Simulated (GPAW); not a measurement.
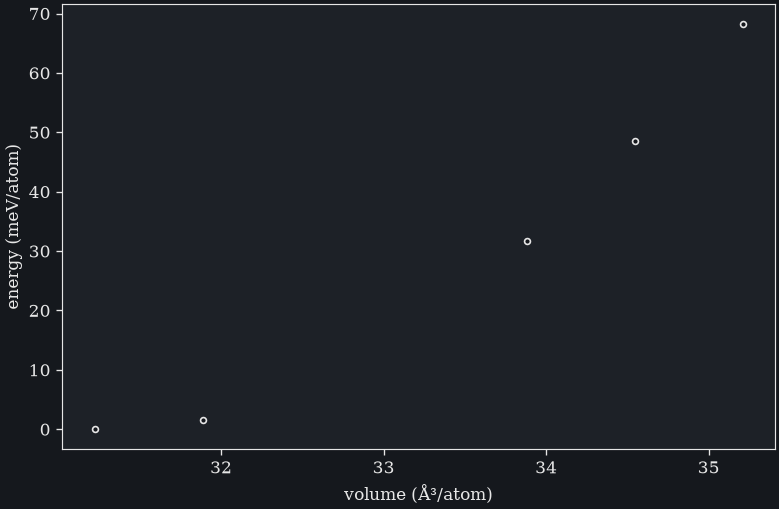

The plot gives the computed energy against volume for HgTe, space group F-43m (No. 216).

Cell as given: a = 4.546 Å, b = 4.546 Å, c = 4.546 Å, α = 60.00°, β = 60.00°, γ = 60.00°; 2 atoms.

Method: PAW DFT in plane waves, on a grid or in atomic orbitals, no spin polarisation; energies at scaled volumes of the given cell, shape and fractions fixed, counted from the fit's minimum, third-order Birch-Murnaghan fit (GPAW 26.7.0). Level: RPBE with D3(BJ).

- k mesh: 6×6×6
- occupations: Fermi–Dirac
- smearing width: 0.05 eV
- potentials: GPAW PAW data sets (gpaw data 1.2.1)
- wave cutoff: 600 eV
- program settings: basis pw

The points at volume 32.55 Å³/atom and 33.22 Å³/atom are left out of the plot. What values does the calculation give there?

| volume (Å³/atom) | energy (meV/atom) |
| --- | --- |
| 32.55 | 7.76 |
| 33.22 | 17.93 |

Note: the fit and the printed pressures don't fully agree, or the minimum lies near the end of the range; spin-orbit coupling left out, heavy elements.

Time and hardware: the RPBE+D3(BJ) equation of state behind this (2 atoms in its input) took 43 s on one thread of AMD EPYC 9R45 (Zen 5). The host was shared with other jobs, which can slow a run.
